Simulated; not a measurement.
**Hf₃C₂: single-point calculation**

Hf₃C₂ (P-3m1, 5 atoms in the cell), computed with DFT, r2SCAN, plane waves, PAW, no spin polarisation.

The structure was made by a generator, so it may or may not be a known phase. Figures and captions count atoms from 1; the log counts them from 0 in places.

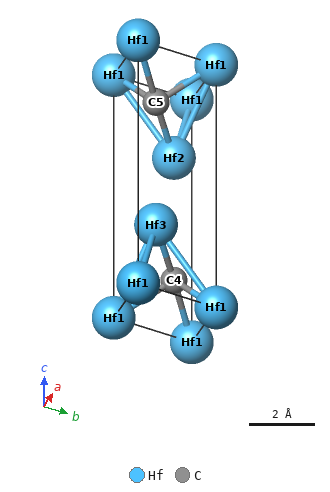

Figure 1. The structure (ball-and-stick view of the cell of the calculation, seen at an oblique angle; atoms are numbered from 1 in the order of the input).

## Input file
```yaml
crystal:
  lattice:
    - [3.3055704786, 0.0, 0.0]
    - [-1.6527852393, 2.8627080085, 0.0]
    - [0.0, 0.0, 7.9405629719]
  atoms:
    - { symbol: Hf, position: [0.0, 0.0, 0.0] }
    - { symbol: Hf, position: [0.3333333333, 0.6666666667, 0.678278772] }
    - { symbol: Hf, position: [0.6666666667, 0.3333333333, 0.321721228] }
    - { symbol: C, position: [0.3333333333, 0.6666666667, 0.1739955056] }
    - { symbol: C, position: [0.6666666667, 0.3333333333, 0.8260044944] }
kpoints:
  mp_grid: { grid: [12, 12, 6] }
hamiltonian:
  xc: r2scan
scf:
  occupations: { method: fermi_dirac, width: 0.15 }
  convergence: { dr2_threshold: 1.0e-09 }
output:
  forces: true
  eigenvalues: true
  stress: true
```

Run on 1 thread of Intel Xeon @ 2.70GHz, 189 GiB of memory available, shared host.

Launched with:
```bash
dft run input.yaml --threads 1 --pin off --max-ram 2560MiB --backend cpu --events-out ev --progress --plain --runs-dir out
```

## Output
```
Warning: output.stress: scf.convergence.dr2_threshold = 1e-9 eV is looser than the 5e-10 eV advised for a printed stress (1e-10 eV for each atom of the cell: 5). What an SCF threshold leaves in a stress goes as its square root, and in the free energy as the threshold itself, and one threshold admits the most on a small cell: of the crystals measured, under no hybrid functional and no lock of the moments, on runs that ended without the residual-converged pass, on stresses that held no estimate of that error, the worst erred by over 100 MPa in a component at 1e-7 eV an atom and by under 5 at 1e-10. Set scf.convergence.dr2_threshold to 5e-10 eV or tighter. The threshold is an SCF's pass mark: one that does not reach it within its budget of iterations ends unconverged, or closes short of it on a stop that the run arms, and scf.convergence.dr2_threshold's page says what that costs each kind of run
band count auto-derived: 53 (N_el = 86.0; filled up to band 43; 52 by the electrons, moments and atoms)
Engine: dft, x86_64-unknown-linux-gnu
Pseudopotentials: kind: paw
Pseudopotential: Hf, paw, valence charge 26, recommended cutoff 500 eV (meta_gga), Hf.paw
Pseudopotential: C, paw, valence charge 4, recommended cutoff 500 eV (meta_gga), C.paw
Functional definition: r2SCAN
  parameter k0 = 0.174
  parameter k1 = 0.065
  parameter a1 = 4.9479
  exchange = r2scan_x(k0 = k0, k1 = k1, a1 = a1)
  correlation = r2scan_c
Crystal: 5 atoms, lattice volume = 75.141 Å³
Basis set: ecut = 500 eV, 1865 PW (Γ), exchange–correlation on 100×100×240 points (64 copies of the dense FFT grid, shifted against one another)
Bands: 53, of which v1, the nominal top of the filled ones, is band 43 counted from 1 (42 counted from 0)
Symmetry: 12 space group operations
Space group: P-3m1 (ITA 164), of the structure as read, at distance tolerance 4.2e-5 Å
k-points: 100 of 864
Non-local potential: Hf, projectors of the file, l = 0: 3, l = 1: 2, l = 2: 2, l = 3: 3
Non-local potential: C, projectors of the file, l = 0: 2, l = 1: 2, l = 2: 1
PAW form: soft (Blöchl's): semilocal exchange-correlation on the pseudo side does not see the compensation charge
PAW frozen core: Hf, regenerated for the run's functional (the file was generated under x = pbe(κ = 0.804, μ = 0.2195149727645171), c = pbe(β = 0.06672455060314922))
PAW frozen core: C, regenerated for the run's functional (the file was generated under x = pbe(κ = 0.804, μ = 0.2195149727645171), c = pbe(β = 0.06672455060314922))
PAW one-centre angular grid: Hf, 974 points (default); XC on 160 Gauss nodes
PAW one-centre angular grid: C, 302 points (default); XC on 239 of its mesh's 2573 points in the sphere
Initial density: superposition of atomic densities (neutral atoms: chi_scale 0, normalization atom), corrected by the library's trained network
Initial wavefunctions: pseudopotential atomic-orbital guess
Functional: x = r2scan, c = r2scan; τ floored in thin density (d = 2e-4 eV/Å³)
SCF iter   1: F=—  HF=-47706.989226 eV  |F-HF|=—  |Δ(HF+E_count)|=         —  Δρ=1.07e-2  dr2=3.40e-1  dr2_τ=3.05e-1  ethr=1.77e-3  ⟨swp⟩=4.7  Hψ=15647  notcnv=0
preconditioner: auto → Kerker (q_TF=auto, 2.790 Å⁻¹)  [metal: Δε(μ)=0.014 eV  Ē_g=18.698 eV  σ=0.150 eV  W_gap=0.02  n_scr=36 (ndim 8)  ℏωp=38.3 eV  f_vac=0.000  D(μ)=2.08/eV (n_scr^D=10)]
SCF iter   2: F=—  HF=-47707.015123 eV  |F-HF|=—  |Δ(HF+E_count)|=   2.59e-2  Δρ=5.79e-3  dr2=1.36e-1  dr2_τ=3.43e-3  ethr=3.96e-4  ⟨swp⟩=2.0  Hψ=10097  notcnv=0  defer=83
SCF iter   3: F=—  HF=-47707.007467 eV  |F-HF|=—  |Δ(HF+E_count)|=   7.66e-3  Δρ=4.00e-3  dr2=6.33e-2  dr2_τ=5.96e-4  ethr=1.58e-4  ⟨swp⟩=1.6  Hψ=6890  notcnv=0  defer=83
SCF iter   4: F=—  HF=-47707.002800 eV  |F-HF|=—  |Δ(HF+E_count)|=   4.67e-3  Δρ=1.15e-3  dr2=1.77e-3  dr2_τ=2.94e-5  ethr=7.36e-5  ⟨swp⟩=2.0  Hψ=5734  notcnv=0  defer=83
SCF iter   5: F=—  HF=-47707.002766 eV  |F-HF|=—  |Δ(HF+E_count)|=   3.34e-5  Δρ=4.15e-4  dr2=4.56e-4  dr2_τ=5.01e-5  ethr=2.06e-6  ⟨swp⟩=2.2  Hψ=8633  notcnv=0  defer=83
SCF iter   6: F=—  HF=-47707.002679 eV  |F-HF|=—  |Δ(HF+E_count)|=   8.74e-5  Δρ=2.64e-4  dr2=7.46e-5  dr2_τ=3.55e-6  ethr=5.30e-7  ⟨swp⟩=2.0  Hψ=9303  notcnv=0  defer=83
SCF iter   7: F=—  HF=-47707.002660 eV  |F-HF|=—  |Δ(HF+E_count)|=   1.86e-5  Δρ=1.32e-4  dr2=2.14e-5  dr2_τ=3.43e-6  ethr=8.67e-8  ⟨swp⟩=2.0  Hψ=9342  notcnv=0  defer=83
SCF iter   8: F=—  HF=-47707.002662 eV  |F-HF|=—  |Δ(HF+E_count)|=   1.77e-6  Δρ=6.16e-5  dr2=4.54e-6  dr2_τ=1.03e-7  ethr=2.49e-8  ⟨swp⟩=2.0  Hψ=9288  notcnv=0  defer=83
SCF iter   9: F=—  HF=-47707.002662 eV  |F-HF|=—  |Δ(HF+E_count)|=   9.71e-8  Δρ=1.69e-5  dr2=3.38e-7  dr2_τ=1.97e-8  ethr=5.28e-9  ⟨swp⟩=2.0  Hψ=9400  notcnv=0  defer=83
SCF iter  10: F=—  HF=-47707.002662 eV  |F-HF|=—  |Δ(HF+E_count)|=   3.96e-8  Δρ=5.47e-6  dr2=2.95e-8  dr2_τ=1.05e-9  ethr=3.93e-10  ⟨swp⟩=2.0  Hψ=9366  notcnv=0  defer=83
SCF iter  11: F=—  HF=-47707.002662 eV  |F-HF|=—  |Δ(HF+E_count)|=  8.59e-10  Δρ=1.51e-6  dr2=1.73e-9  dr2_τ=2.10e-10  ethr=3.43e-11  ⟨swp⟩=2.0  Hψ=9375  notcnv=0  defer=83
SCF iter  12: F=-47707.002662 eV  HF=-47707.002662 eV  |F-HF|=4.44e-10  |Δ(HF+E_count)|=   3.17e-9  Δρ=9.42e-7  dr2=4.94e-10  dr2_τ=4.20e-11  ethr=1.16e-12  ⟨swp⟩=8.3  Hψ=22747  notcnv=0
SCF 1 converged in 12 iterations: F = -47707.002662 eV  dr2 = 4.94e-10
  greatest PAW one-centre occupation: 0.998 electrons in one spin orbital (limit 2), on the Hf atom at site 2 (counted from 0), in its partial waves of l = 3
```

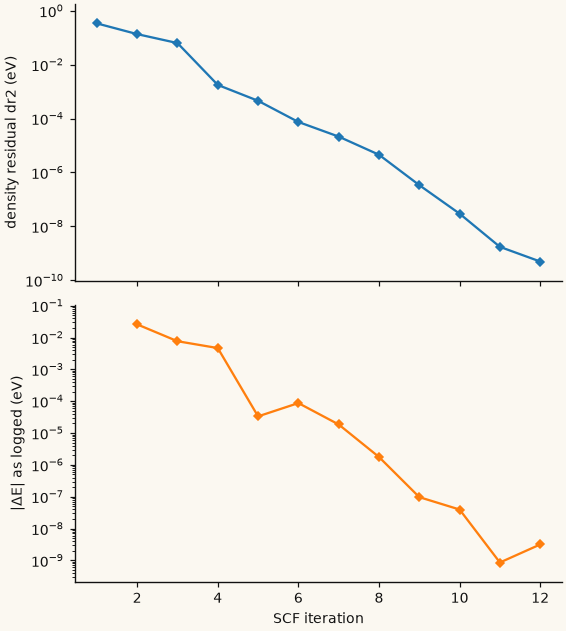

Figure 2. Convergence of the self-consistent field: density residual dr2 and size of the energy change against the SCF iteration. The residual falls at every step.

```
SCF converged after 12 iterations
Free energy (F): -47707.002662 eV
Harris-Foulkes:  -47707.002662 eV  (|F-HF|=4.44e-10)
Internal energy: -47706.833847 eV  (E = F + TS)
E sigma→0 (E₀):  -47706.918254 eV
Entropy (-TS):   -0.168815 eV (-33.763 meV/atom)
Fermi energy:    19.535080 eV
--- Per-component energies (eV) ---
  E_band       = 141.158211
  E_kinetic    = 1448.320146
  E_local      = -15725.674456  (includes V_loc(G=0)·N_el)
  E_nonlocal   = -3692.306303
  E_hartree    = 7410.976510
  E_xc         = -946.207766
  E_vxc        = -1011.948339  (∫ρ·V_xc dr)
  E_paw        = -21057.436944  (= ΣΔE_a)
  E_vpaw       = 4250.976810  (= ΣTr[D̂ρ^β])
  E_aug_tail   = 0.000004  (compensation charges beyond the density's cutoff)
  E_vtau       = 49.838611  (kinetic-family band-sum trace: ∫τ·v_τ [+ j·A + Jᵃ·Aᵃ] dr)
  E_ewald      = -15145.420056
  E_core_change = 0.915018  (= ΣΔE_core)
  E_smearing   = -0.168815  (= −TS)
  E_closure    = -0.000000  (closes the sum)
  Σ components = -47707.002662   (vs F -47707.002662, Δ=0.00e0)
--- Forces (eV/Å), atoms counted from 1 ---
  atom   1  Hf    -0.00000000    -0.00000000     0.00000000
  atom   2  Hf     0.00000000    -0.00000000     0.10039807
  atom   3  Hf     0.00000000     0.00000000    -0.10039807
  atom   4  C      0.00000000    -0.00000000     0.03311643
  atom   5  C      0.00000000     0.00000000    -0.03311643
  max |Σ_I F_I| component: 2.78e-17 eV/Å
--- Stress (GPa, compression-positive) ---
       -1.817930      -0.000000      -0.000000
        0.000000      -1.817930       0.000000
       -0.000000       0.000000      -1.504494
  P = ⅓ Tr σ = -1.7135 GPa (-17.135 kbar)
--- Band table (eV; the first three rows and the last of 100) ---
  k-point 0: bands = ["-43.9988", "-43.9851", "-43.7174", "-12.2693", "-12.2223", "-11.8352", "-11.8352", "-11.8161", "-11.8161", "-11.6355", "-11.5561", "-11.5561", "6.5164", "7.3787", "7.5710", "7.5830", "7.5830", "7.5865", "7.5903", "7.5903", "7.6071", "7.6071", "7.6180", "7.6180", "7.6487", "7.6493", "7.6501", "7.7622", "7.8610", "7.8669", "7.8669", "7.8918", "7.8918", "7.9289", "8.5852", "12.8464", "16.0141", "16.2320", "16.2320", "17.1409", "17.4453", "17.4453", "20.6295", "20.6295", "21.0338", "22.9141", "22.9141", "22.9175", "22.9732", "22.9732", "23.7453", "23.9087", "23.9087"]
  k-point 1: bands = ["-43.9985", "-43.9856", "-43.7174", "-12.3297", "-12.1467", "-11.8366", "-11.8366", "-11.8146", "-11.8146", "-11.6509", "-11.5562", "-11.5562", "6.5463", "7.3674", "7.5712", "7.5834", "7.5834", "7.5865", "7.5900", "7.5900", "7.6066", "7.6066", "7.6185", "7.6185", "7.6487", "7.6493", "7.6521", "7.7610", "7.8611", "7.8670", "7.8670", "7.8918", "7.8918", "7.9289", "8.5390", "12.9408", "15.7082", "16.2141", "16.2141", "17.4786", "17.4829", "17.4829", "20.6828", "20.6828", "20.8768", "22.5335", "22.5335", "22.9318", "22.9318", "23.0109", "23.6532", "24.2025", "24.2025"]
  k-point 2: bands = ["-43.9976", "-43.9865", "-43.7173", "-12.3815", "-12.0589", "-11.8388", "-11.8388", "-11.8122", "-11.8122", "-11.6873", "-11.5564", "-11.5564", "6.6124", "7.3396", "7.5715", "7.5845", "7.5845", "7.5865", "7.5892", "7.5892", "7.6055", "7.6055", "7.6192", "7.6192", "7.6487", "7.6493", "7.6567", "7.7580", "7.8611", "7.8671", "7.8671", "7.8916", "7.8916", "7.9289", "8.4474", "13.1541", "15.2527", "16.1807", "16.1807", "17.5570", "17.5570", "18.0147", "20.5328", "20.8138", "20.8138", "22.1013", "22.1013", "22.6872", "22.6872", "23.1747", "23.5023", "24.6596", "24.6596"]
  k-point 99: bands = ["-43.9615", "-43.9615", "-43.6895", "-12.2461", "-12.2461", "-12.2351", "-12.1062", "-12.0454", "-12.0454", "-11.8153", "-11.8153", "-11.7107", "7.4967", "7.4967", "7.5867", "7.5867", "7.5879", "7.5944", "7.5944", "7.6004", "7.6045", "7.6045", "7.6065", "7.6154", "7.6282", "7.6282", "7.8304", "7.8304", "7.8713", "7.8745", "7.8745", "7.8839", "7.9082", "8.9486", "8.9486", "14.5093", "15.3136", "15.3136", "15.9367", "16.5340", "16.5340", "18.3432", "19.3955", "19.3955", "20.7202", "22.4975", "22.4975", "23.6663", "24.1662", "25.5713", "25.5713", "26.4882", "26.5679"]
```

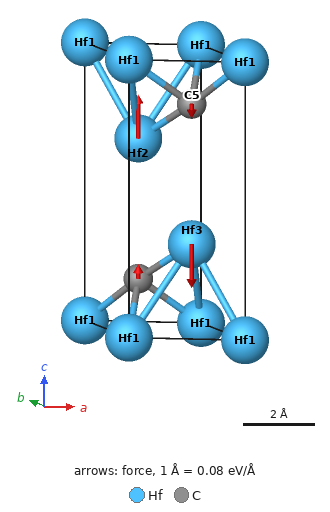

Figure 3. Forces on the atoms as red arrows (ball-and-stick view of the cell of the calculation, seen slightly off an axis; atoms are numbered from 1 in the order of the input). The largest act on Hf2, Hf3 (0.10 eV/Å); C4, C5 (0.03 eV/Å). The geometry is not a stationary point of this energy.

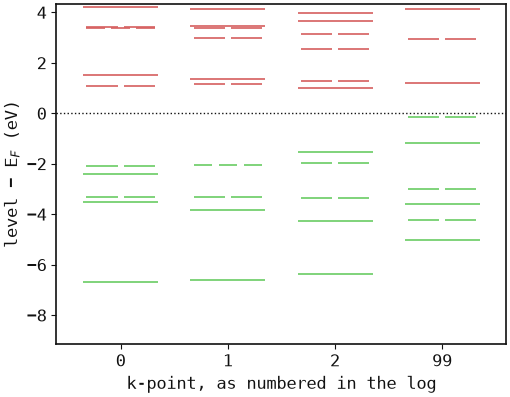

Figure 4. Kohn–Sham levels near the Fermi level (dotted) at the few k-points that the log prints; levels within 0.02 eV of each other stand side by side. The system is metallic on the full mesh.

## Key numbers

- outcome: converged
- space group (tolerance 0.01 Å): P-3m1 (164)
- electrons treated: 86
- free energy: −47707.0027 eV
- Fermi energy: 19.535 eV
- gap on the k-point mesh: none (metallic)
- pressure: −1.71 GPa
- largest force (length of the vector): 0.100 eV/Å
- wall time: 47 s
- peak memory: 0.75 GiB

## Remarks

Settings chosen away from the usual ones: hamiltonian.xc set to r2scan (from pbe); scf.convergence.dr2_threshold set to 1e-09; basis.ecutwfc removed. Warnings of the run: the SCF threshold is looser than advised for the printed stress. Spin–orbit coupling is left out, which matters for Hf.
